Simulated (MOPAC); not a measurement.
# C5H10O (3,3-dimethyloxetane) at PM6-DH+

What is the adiabatic ionisation energy of C5H10O (3,3-dimethyloxetane) at PM6-DH+? 

The results are computed with MOPAC 23.2.5.

3 further runs of the same task are left out: 3 set aside as unsound or not needed.

**The experiment to reproduce.**

CRC Handbook of Chemistry and Physics quotes, for the gas at 298.15 K: heat of formation -35.4 kcal/mol.

How close the calculation comes is told below.

## Step 1: The structure to begin with

The species is C5H10O (16 atoms), meant as a singlet with charge 0. As SMILES, `CC1(C)COC1`. All atoms were displaced at random from a relaxed shape. The run starts from this shape.

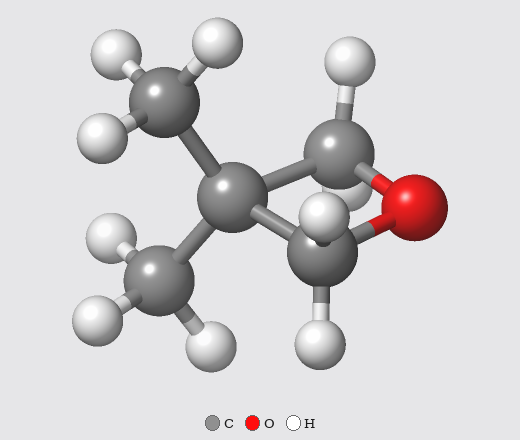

Viewed from a chosen angle; carbon grey, oxygen red, hydrogen white.

## Step 2: A structure relaxation at PM6-DH+

The input, mol.mop:

```
GNORM=0.02 GRADIENTS SINGLET EF PRECISE CYCLES=300 DISP PM6-DH+ AUX(PRECISION=9) THREADS=1
optimise of C5H10O
CC1(C)COC1
C     -0.669189 1    -1.113102 1     0.856789 1
C      0.039943 1    -0.038444 1     0.064669 1
C      1.527714 1    -0.052682 1     0.274101 1
C     -0.404579 1     0.021656 1    -1.442015 1
O     -0.974463 1     1.310570 1    -1.258655 1
C     -0.604936 1     1.356667 1     0.137995 1
H     -0.307702 1    -2.109076 1     0.593000 1
H     -1.739050 1    -1.093815 1     0.707788 1
H     -0.476521 1    -0.969844 1     1.935567 1
H      2.015041 1     0.713346 1    -0.336297 1
H      1.963859 1    -1.021896 1    -0.025327 1
H      1.786912 1     0.110124 1     1.311648 1
H      0.398602 1     0.012898 1    -2.172151 1
H     -1.155778 1    -0.715288 1    -1.721459 1
H     -1.489297 1     1.408273 1     0.789021 1
H      0.082994 1     2.162830 1     0.372681 1
```

Launch:

```bash
$ mopac mol.mop
```

mol.out:

```text
MOPAC v23.2.5
PM6-DH+ CALCULATION RESULTS

 *  PM6-DH+    - CORRECT DISPERSION AND HYDROGEN BOND TERMS USING PM6-DH+
 *  SINGLET    - SPIN STATE DEFINED AS A SINGLET
 *  PRECISE    - TIGHTER CRITERIA TO BE USED
 *  EF         - USE EF ROUTINE FOR MINIMUM SEARCH
 *  THREADS=1  - MULTI-THREADING NOT USED
 *  CYCLES=    - DO A MAXIMUM OF 300 STEPS
 *  GNORM      - EXIT WHEN GRADIENT NORM DROPS BELOW 0.020
 *  AUX        - OUTPUT AUXILIARY INFORMATION
 *  GRADIENTS  - ALL GRADIENTS TO BE PRINTED
 *  DISP       - PRINT DISPERSION AND HYDROGEN BOND ENERGIES
GNORM=0.02 GRADIENTS SINGLET EF PRECISE CYCLES=300 DISP PM6-DH+ AUX(PRECISION=9) THREADS=1
 optimise of C5H10O
 CC1(C)COC1
   ATOM   CHEMICAL          X               Y               Z
  NUMBER   SYMBOL      (ANGSTROMS)     (ANGSTROMS)     (ANGSTROMS)

     1       C         -0.66918900  *  -1.11310200  *   0.85678900  *
     2       C          0.03994300  *  -0.03844400  *   0.06466900  *
     3       C          1.52771400  *  -0.05268200  *   0.27410100  *
     4       C         -0.40457900  *   0.02165600  *  -1.44201500  *
     5       O         -0.97446300  *   1.31057000  *  -1.25865500  *
     6       C         -0.60493600  *   1.35666700  *   0.13799500  *
     7       H         -0.30770200  *  -2.10907600  *   0.59300000  *
     8       H         -1.73905000  *  -1.09381500  *   0.70778800  *
     9       H         -0.47652100  *  -0.96984400  *   1.93556700  *
    10       H          2.01504100  *   0.71334600  *  -0.33629700  *
    11       H          1.96385900  *  -1.02189600  *  -0.02532700  *
    12       H          1.78691200  *   0.11012400  *   1.31164800  *
    13       H          0.39860200  *   0.01289800  *  -2.17215100  *
    14       H         -1.15577800  *  -0.71528800  *  -1.72145900  *
    15       H         -1.48929700  *   1.40827300  *   0.78902100  *
    16       H          0.08299400  *   2.16283000  *   0.37268100  *

          CARTESIAN COORDINATES

    NO.       ATOM           X           Y           Z

     1         C         -0.6692     -1.1131      0.8568
     2         C          0.0399     -0.0384      0.0647
     3         C          1.5277     -0.0527      0.2741
     4         C         -0.4046      0.0217     -1.4420
     5         O         -0.9745      1.3106     -1.2587
     6         C         -0.6049      1.3567      0.1380
     7         H         -0.3077     -2.1091      0.5930
     8         H         -1.7391     -1.0938      0.7078
     9         H         -0.4765     -0.9698      1.9356
    10         H          2.0150      0.7133     -0.3363
    11         H          1.9639     -1.0219     -0.0253
    12         H          1.7869      0.1101      1.3116
    13         H          0.3986      0.0129     -2.1722
    14         H         -1.1558     -0.7153     -1.7215
    15         H         -1.4893      1.4083      0.7890
    16         H          0.0830      2.1628      0.3727

 "Third-Generation Hydrogen-Bonding Corrections for Semiempirical QM Methods and Force Fields"

           Empirical Formula: C5 H10 O  =    16 atoms

      MOLECULAR POINT GROUP   :   C2v

 SINGLET STATE CALCULATION

      RHF CALCULATION, NO. OF DOUBLY OCCUPIED LEVELS = 18

          Geometry optimization using EF

          DIAGONAL MATRIX USED AS START HESSIAN

 CYCLE:     1 TIME:   0.008 TIME LEFT:  2.00D  GRAD.:    82.699 HEAT: -42.19842
 CYCLE:     2 TIME:   0.008 TIME LEFT:  2.00D  GRAD.:    72.988 HEAT: -42.83676
 CYCLE:     3 TIME:   0.008 TIME LEFT:  2.00D  GRAD.:    26.539 HEAT: -44.50048
 CYCLE:     4 TIME:   0.008 TIME LEFT:  2.00D  GRAD.:    17.478 HEAT: -44.75756
 CYCLE:     5 TIME:   0.008 TIME LEFT:  2.00D  GRAD.:    12.318 HEAT: -44.88405
 CYCLE:     6 TIME:   0.000 TIME LEFT:  2.00D  GRAD.:    12.133 HEAT: -44.96789
 CYCLE:     7 TIME:   0.008 TIME LEFT:  2.00D  GRAD.:     6.873 HEAT: -45.07472
 CYCLE:     8 TIME:   0.008 TIME LEFT:  2.00D  GRAD.:    12.009 HEAT: -45.07481
 CYCLE:     9 TIME:   0.000 TIME LEFT:  2.00D  GRAD.:     9.133 HEAT: -45.10836
 CYCLE:    10 TIME:   0.000 TIME LEFT:  2.00D  GRAD.:     8.145 HEAT: -45.11706
 CYCLE:    11 TIME:   0.008 TIME LEFT:  2.00D  GRAD.:     5.752 HEAT: -45.13052
 CYCLE:    12 TIME:   0.008 TIME LEFT:  2.00D  GRAD.:     2.368 HEAT: -45.14215
 CYCLE:    13 TIME:   0.000 TIME LEFT:  2.00D  GRAD.:     3.439 HEAT: -45.14108
 CYCLE:    14 TIME:   0.008 TIME LEFT:  2.00D  GRAD.:     1.828 HEAT: -45.14532
 CYCLE:    15 TIME:   0.000 TIME LEFT:  2.00D  GRAD.:     1.883 HEAT: -45.14605
 CYCLE:    16 TIME:   0.008 TIME LEFT:  2.00D  GRAD.:     0.857 HEAT: -45.14778
 CYCLE:    17 TIME:   0.000 TIME LEFT:  2.00D  GRAD.:     0.894 HEAT: -45.14865
 CYCLE:    18 TIME:   0.008 TIME LEFT:  2.00D  GRAD.:     0.884 HEAT: -45.14973
 CYCLE:    19 TIME:   0.000 TIME LEFT:  2.00D  GRAD.:     0.721 HEAT: -45.15087
 CYCLE:    20 TIME:   0.008 TIME LEFT:  2.00D  GRAD.:     0.574 HEAT: -45.15150
 CYCLE:    21 TIME:   0.000 TIME LEFT:  2.00D  GRAD.:     0.519 HEAT: -45.15222
 CYCLE:    22 TIME:   0.008 TIME LEFT:  2.00D  GRAD.:     0.400 HEAT: -45.15255
 CYCLE:    23 TIME:   0.000 TIME LEFT:  2.00D  GRAD.:     0.347 HEAT: -45.15275
 CYCLE:    24 TIME:   0.008 TIME LEFT:  2.00D  GRAD.:     0.226 HEAT: -45.15287
 CYCLE:    25 TIME:   0.000 TIME LEFT:  2.00D  GRAD.:     0.162 HEAT: -45.15292
 CYCLE:    26 TIME:   0.008 TIME LEFT:  2.00D  GRAD.:     0.138 HEAT: -45.15296
 CYCLE:    27 TIME:   0.000 TIME LEFT:  2.00D  GRAD.:     0.157 HEAT: -45.15299
 CYCLE:    28 TIME:   0.008 TIME LEFT:  2.00D  GRAD.:     0.161 HEAT: -45.15305
 CYCLE:    29 TIME:   0.000 TIME LEFT:  2.00D  GRAD.:     0.125 HEAT: -45.15308
 CYCLE:    30 TIME:   0.008 TIME LEFT:  2.00D  GRAD.:     0.105 HEAT: -45.15312
 CYCLE:    31 TIME:   0.000 TIME LEFT:  2.00D  GRAD.:     0.091 HEAT: -45.15314
 CYCLE:    32 TIME:   0.008 TIME LEFT:  2.00D  GRAD.:     0.073 HEAT: -45.15315
 CYCLE:    33 TIME:   0.000 TIME LEFT:  2.00D  GRAD.:     0.066 HEAT: -45.15316
 CYCLE:    34 TIME:   0.008 TIME LEFT:  2.00D  GRAD.:     0.065 HEAT: -45.15317
 CYCLE:    35 TIME:   0.000 TIME LEFT:  2.00D  GRAD.:     0.072 HEAT: -45.15319
 CYCLE:    36 TIME:   0.008 TIME LEFT:  2.00D  GRAD.:     0.072 HEAT: -45.15320
 CYCLE:    37 TIME:   0.000 TIME LEFT:  2.00D  GRAD.:     0.063 HEAT: -45.15321
 CYCLE:    38 TIME:   0.008 TIME LEFT:  2.00D  GRAD.:     0.057 HEAT: -45.15322
 CYCLE:    39 TIME:   0.000 TIME LEFT:  2.00D  GRAD.:     0.047 HEAT: -45.15323
 CYCLE:    40 TIME:   0.008 TIME LEFT:  2.00D  GRAD.:     0.037 HEAT: -45.15323
 CYCLE:    41 TIME:   0.000 TIME LEFT:  2.00D  GRAD.:     0.032 HEAT: -45.15324
 CYCLE:    42 TIME:   0.008 TIME LEFT:  2.00D  GRAD.:     0.034 HEAT: -45.15324
 CYCLE:    43 TIME:   0.000 TIME LEFT:  2.00D  GRAD.:     0.029 HEAT: -45.15324
 CYCLE:    44 TIME:   0.008 TIME LEFT:  2.00D  GRAD.:     0.034 HEAT: -45.15324
 CYCLE:    45 TIME:   0.000 TIME LEFT:  2.00D  GRAD.:     0.036 HEAT: -45.15325
 CYCLE:    46 TIME:   0.008 TIME LEFT:  2.00D  GRAD.:     0.026 HEAT: -45.15325
 CYCLE:    47 TIME:   0.000 TIME LEFT:  2.00D  GRAD.:     0.021 HEAT: -45.15325
 CYCLE:    48 TIME:   0.000 TIME LEFT:  2.00D  GRAD.:     0.018 HEAT: -45.15325

     GRADIENT =  0.01838 IS LESS THAN CUTOFF =  0.02000

 -------------------------------------------------------------------------------
 GNORM=0.02 GRADIENTS SINGLET EF PRECISE CYCLES=300 DISP PM6-DH+ AUX(PRECISION=9) THREADS=1
 optimise of C5H10O
 CC1(C)COC1

     GEOMETRY OPTIMISED USING EIGENVECTOR FOLLOWING (EF).
     SCF FIELD WAS ACHIEVED

                              PM6-DH+ CALCULATION

          FINAL HEAT OF FORMATION =        -45.15325 KCAL/MOL =    -188.92121 KJ/MOL

          TOTAL ENERGY            =     -23977.17428 KCAL/MOL = ELECTRONIC ENERGY + CORE-CORE REPULSION
          ENERGY OF ATOMS         =      23933.00780 KCAL/MOL
                              SUM =        -44.16648 KCAL/MOL
          DISPERSION ENERGY       =         -0.98677 KCAL/MOL
                              SUM =        -45.15325 KCAL/MOL = FINAL HEAT OF FORMATION

          TOTAL ENERGY            =      -1039.74868 EV
          ELECTRONIC ENERGY       =      -4470.94426 EV
          CORE-CORE REPULSION     =       3431.19557 EV
          COSMO AREA              =        131.03 SQUARE ANGSTROMS
          COSMO VOLUME            =        124.67 CUBIC ANGSTROMS

          GRADIENT NORM           =          0.01838          =       0.00459 PER ATOM
          IONIZATION POTENTIAL    =          9.608687 EV
          HOMO LUMO ENERGIES (EV) =         -9.609  2.156
          NO. OF FILLED LEVELS    =         18
          MOLECULAR WEIGHT        =         86.1334         POINT GROUP:  C2v

          MOLECULAR DIMENSIONS (Angstroms)

            Atom       Atom       Distance
            H    16    H     7     4.35478
            H    14    H    12     4.26905
            H    13    H    15     3.54258

          SCF CALCULATIONS        =         54

          WALL-CLOCK TIME         =      0.219 SECONDS
          COMPUTATION TIME        =      0.223 SECONDS

       FINAL  POINT  AND  DERIVATIVES

   PARAMETER     ATOM    TYPE            VALUE        GRADIENT
      1          1  C    CARTESIAN X    -0.660730     -0.001240  KCAL/ANGSTROM
      2          1  C    CARTESIAN Y    -1.122511      0.002192  KCAL/ANGSTROM
      3          1  C    CARTESIAN Z     0.874305      0.001024  KCAL/ANGSTROM
      4          2  C    CARTESIAN X     0.038007      0.004315  KCAL/ANGSTROM
      5          2  C    CARTESIAN Y    -0.050766      0.001684  KCAL/ANGSTROM
      6          2  C    CARTESIAN Z     0.054231      0.000103  KCAL/ANGSTROM
      7          3  C    CARTESIAN X     1.542021      0.004910  KCAL/ANGSTROM
      8          3  C    CARTESIAN Y    -0.067067      0.001738  KCAL/ANGSTROM
      9          3  C    CARTESIAN Z     0.271119     -0.000847  KCAL/ANGSTROM
     10          4  C    CARTESIAN X    -0.396182      0.005055  KCAL/ANGSTROM
     11          4  C    CARTESIAN Y    -0.001046     -0.000643  KCAL/ANGSTROM
     12          4  C    CARTESIAN Z    -1.444035      0.000002  KCAL/ANGSTROM
     13          5  O    CARTESIAN X    -0.989392     -0.005455  KCAL/ANGSTROM
     14          5  O    CARTESIAN Y     1.336815     -0.002611  KCAL/ANGSTROM
     15          5  O    CARTESIAN Z    -1.268233     -0.002157  KCAL/ANGSTROM
     16          6  C    CARTESIAN X    -0.612194      0.000112  KCAL/ANGSTROM
     17          6  C    CARTESIAN Y     1.364363     -0.001690  KCAL/ANGSTROM
     18          6  C    CARTESIAN Z     0.156420     -0.001251  KCAL/ANGSTROM
     19          7  H    CARTESIAN X    -0.304647     -0.006297  KCAL/ANGSTROM
     20          7  H    CARTESIAN Y    -2.125062      0.003168  KCAL/ANGSTROM
     21          7  H    CARTESIAN Z     0.609354      0.000503  KCAL/ANGSTROM
     22          8  H    CARTESIAN X    -1.747276     -0.003163  KCAL/ANGSTROM
     23          8  H    CARTESIAN Y    -1.112336      0.002345  KCAL/ANGSTROM
     24          8  H    CARTESIAN Z     0.721118      0.000096  KCAL/ANGSTROM
     25          9  H    CARTESIAN X    -0.482566      0.002510  KCAL/ANGSTROM
     26          9  H    CARTESIAN Y    -0.985270     -0.001721  KCAL/ANGSTROM
     27          9  H    CARTESIAN Z     1.947403      0.000811  KCAL/ANGSTROM
     28         10  H    CARTESIAN X     2.049639      0.002581  KCAL/ANGSTROM
     29         10  H    CARTESIAN Y     0.705907     -0.000463  KCAL/ANGSTROM
     30         10  H    CARTESIAN Z    -0.319619     -0.000740  KCAL/ANGSTROM
     31         11  H    CARTESIAN X     1.977237      0.004743  KCAL/ANGSTROM
     32         11  H    CARTESIAN Y    -1.032125      0.000098  KCAL/ANGSTROM
     33         11  H    CARTESIAN Z    -0.014145     -0.000349  KCAL/ANGSTROM
     34         12  H    CARTESIAN X     1.796693     -0.005050  KCAL/ANGSTROM
     35         12  H    CARTESIAN Y     0.108302     -0.000958  KCAL/ANGSTROM
     36         12  H    CARTESIAN Z     1.323026      0.000140  KCAL/ANGSTROM
     37         13  H    CARTESIAN X     0.403670      0.002244  KCAL/ANGSTROM
     38         13  H    CARTESIAN Y     0.057588      0.003388  KCAL/ANGSTROM
     39         13  H    CARTESIAN Z    -2.186474      0.000413  KCAL/ANGSTROM
     40         14  H    CARTESIAN X    -1.177094     -0.004303  KCAL/ANGSTROM
     41         14  H    CARTESIAN Y    -0.700193      0.000619  KCAL/ANGSTROM
     42         14  H    CARTESIAN Z    -1.753534      0.002113  KCAL/ANGSTROM
     43         15  H    CARTESIAN X    -1.516850     -0.000677  KCAL/ANGSTROM
     44         15  H    CARTESIAN Y     1.447515     -0.005510  KCAL/ANGSTROM
     45         15  H    CARTESIAN Z     0.763956      0.001476  KCAL/ANGSTROM
     46         16  H    CARTESIAN X     0.063894     -0.000280  KCAL/ANGSTROM
     47         16  H    CARTESIAN Y     2.205142     -0.001637  KCAL/ANGSTROM
     48         16  H    CARTESIAN Z     0.330775     -0.001335  KCAL/ANGSTROM

   ATOM   CHEMICAL          X               Y               Z
  NUMBER   SYMBOL      (ANGSTROMS)     (ANGSTROMS)     (ANGSTROMS)

     1       C         -0.66073008  *  -1.12251135  *   0.87430457  *
     2       C          0.03800667  *  -0.05076648  *   0.05423086  *
     3       C          1.54202073  *  -0.06706716  *   0.27111852  *
     4       C         -0.39618162  *  -0.00104602  *  -1.44403456  *
     5       O         -0.98939173  *   1.33681490  *  -1.26823264  *
     6       C         -0.61219358  *   1.36436299  *   0.15642027  *
     7       H         -0.30464673  *  -2.12506194  *   0.60935430  *
     8       H         -1.74727650  *  -1.11233596  *   0.72111802  *
     9       H         -0.48256617  *  -0.98526998  *   1.94740324  *
    10       H          2.04963919  *   0.70590691  *  -0.31961890  *
    11       H          1.97723726  *  -1.03212506  *  -0.01414514  *
    12       H          1.79669280  *   0.10830170  *   1.32302582  *
    13       H          0.40366979  *   0.05758774  *  -2.18647380  *
    14       H         -1.17709350  *  -0.70019308  *  -1.75353421  *
    15       H         -1.51685032  *   1.44751535  *   0.76395638  *
    16       H          0.06389434  *   2.20514165  *   0.33077481  *

                             CARTESIAN COORDINATES

   1    C       -0.660730084    -1.122511355     0.874304567
   2    C        0.038006667    -0.050766476     0.054230859
   3    C        1.542020732    -0.067067159     0.271118518
   4    C       -0.396181620    -0.001046018    -1.444034558
   5    O       -0.989391730     1.336814905    -1.268232640
   6    C       -0.612193577     1.364362987     0.156420268
   7    H       -0.304646729    -2.125061938     0.609354297
   8    H       -1.747276500    -1.112335960     0.721118017
   9    H       -0.482566170    -0.985269977     1.947403237
  10    H        2.049639188     0.705906906    -0.319618897
  11    H        1.977237260    -1.032125064    -0.014145137
  12    H        1.796692802     0.108301703     1.323025820
  13    H        0.403669793     0.057587742    -2.186473804
  14    H       -1.177093503    -0.700193077    -1.753534209
  15    H       -1.516850320     1.447515350     0.763956384
  16    H        0.063894342     2.205141646     0.330774805

           Empirical Formula: C5 H10 O  =    16 atoms

      MOLECULAR POINT GROUP   :   C2v

                  EIGENVALUES
 -30.95448 -27.51968 -24.66293 -24.08832 -23.18715 -18.68671 -16.57493 -16.32014
 -15.97898 -14.17153 -14.15306 -14.05606 -13.57596 -13.21690 -12.39111 -11.36990
 -11.33573  -9.60869   2.15636   3.02538   3.74245   3.81016   4.14840   4.37766
   5.56261   5.59435   5.62535   5.64523   5.65540   5.77413   5.89138   5.93027
   6.53510   6.66044

              NET ATOMIC CHARGES AND DIPOLE CONTRIBUTIONS

  ATOM NO.   TYPE          CHARGE      No. of ELECS.   s-Pop       p-Pop
    1          C          -0.515490        4.5155     1.08878     3.42671
    2          C           0.130666        3.8693     1.09085     2.77849
    3          C          -0.515486        4.5155     1.08878     3.42671
    4          C          -0.074224        4.0742     1.12203     2.95219
    5          O          -0.450820        6.4508     1.88910     4.56172
    6          C          -0.074222        4.0742     1.12203     2.95219
    7          H           0.160571        0.8394     0.83943
    8          H           0.163318        0.8367     0.83668
    9          H           0.160573        0.8394     0.83943
   10          H           0.163313        0.8367     0.83669
   11          H           0.160578        0.8394     0.83942
   12          H           0.160573        0.8394     0.83943
   13          H           0.132662        0.8673     0.86734
   14          H           0.132667        0.8673     0.86733
   15          H           0.132662        0.8673     0.86734
   16          H           0.132660        0.8673     0.86734
 DIPOLE           X         Y         Z       TOTAL
 POINT-CHG.     1.466    -1.979     1.887     3.103
 HYBRID        -0.139     0.188    -0.179     0.294
 SUM            1.327    -1.792     1.708     2.808

          ATOMIC ORBITAL ELECTRON POPULATIONS

     Atom    s        px        py        pz
    1  C   1.08878   1.15847   1.12081   1.14742
    2  C   1.09085   0.91883   0.92767   0.93199
    3  C   1.08878   1.05836   1.18562   1.18273
    4  C   1.12203   1.05936   0.85681   1.03602
    5  O   1.88910   1.82359   1.41253   1.32559
    6  C   1.12203   1.08127   1.04376   0.82717
    7  H   0.83943
    8  H   0.83668
    9  H   0.83943
   10  H   0.83669
   11  H   0.83942
   12  H   0.83943
   13  H   0.86734
   14  H   0.86733
   15  H   0.86734
   16  H   0.86734

 *                    *
 * JOB ENDED NORMALLY *
 *                    *

 TOTAL JOB TIME:             0.23 SECONDS

 == MOPAC DONE ==
```

Run time: 0.24 s. Hardware: 1 thread of Arm Neoverse N1, shared host.

The path in brief:

| step | energy from the first frame kept (eV) | largest force (eV/Å) |
| --- | --- | --- |
| 0 | 0.0000 | 2.1374 |
| 2 | -0.0998 | 0.6735 |
| 4 | -0.1165 | 0.2687 |
| 6 | -0.1247 | 0.1364 |
| 8 | -0.1262 | 0.2083 |
| 10 | -0.1271 | 0.1516 |
| 12 | -0.1276 | 0.0755 |
| 14 | -0.1278 | 0.0375 |
| 16 | -0.1279 | 0.0177 |
| 18 | -0.1280 | 0.0191 |
| 20 | -0.1281 | 0.0091 |
| 22 | -0.1281 | 0.0072 |
| 24 | -0.1281 | 0.0028 |
| 26 | -0.1281 | 0.0029 |
| 28 | -0.1281 | 0.0020 |
| 30 | -0.1281 | 0.0018 |
| 32 | -0.1281 | 0.0017 |
| 34 | -0.1281 | 0.0016 |
| 36 | -0.1281 | 0.0013 |
| 38 | -0.1281 | 0.0009 |
| 40 | -0.1281 | 0.0005 |
| 42 | -0.1281 | 0.0005 |
| 44 | -0.1281 | 0.0007 |
| 46 | -0.1281 | 0.0003 |
| 47 | -0.1281 | 0.0003 |

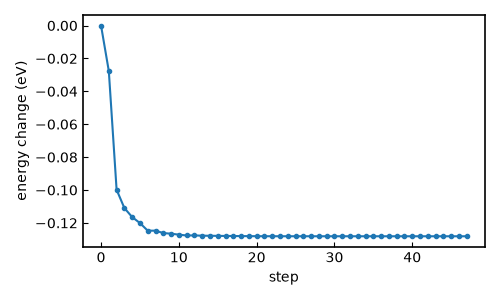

Energy along the run.

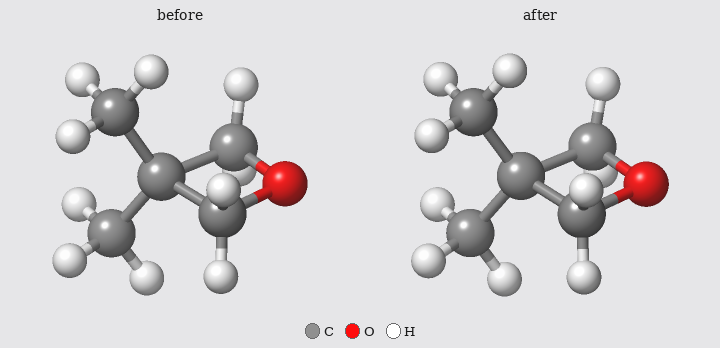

Before and after, at one scale.

After the run. Bond lengths: C1–C2 1.520 Å, C2–C3 1.520 Å, C2–C4 1.561 Å, C4–O5 1.474 Å, C2–C6 1.561 Å, O5–C6 1.474 Å, C1–H7 1.096 Å, C1–H8 1.097 Å, C1–H9 1.096 Å, C3–H10 1.097 Å, C3–H11 1.096 Å, C3–H12 1.096 Å, C4–H13 1.093 Å, C4–H14 1.093 Å, C6–H15 1.093 Å, C6–H16 1.093 Å. Some angles: C1–C2–C3 111.7°, C1–C2–C4 114.4°, C1–C2–C6 114.4°, C3–C2–C4 114.4°, C3–C2–C6 114.4°, C4–C2–C6 85.3°, C2–C4–O5 91.5°, C4–O5–C6 91.7°, C2–C6–O5 91.5°, C2–C1–H7 111.4°.

(Part 1 of 2 ends here.)
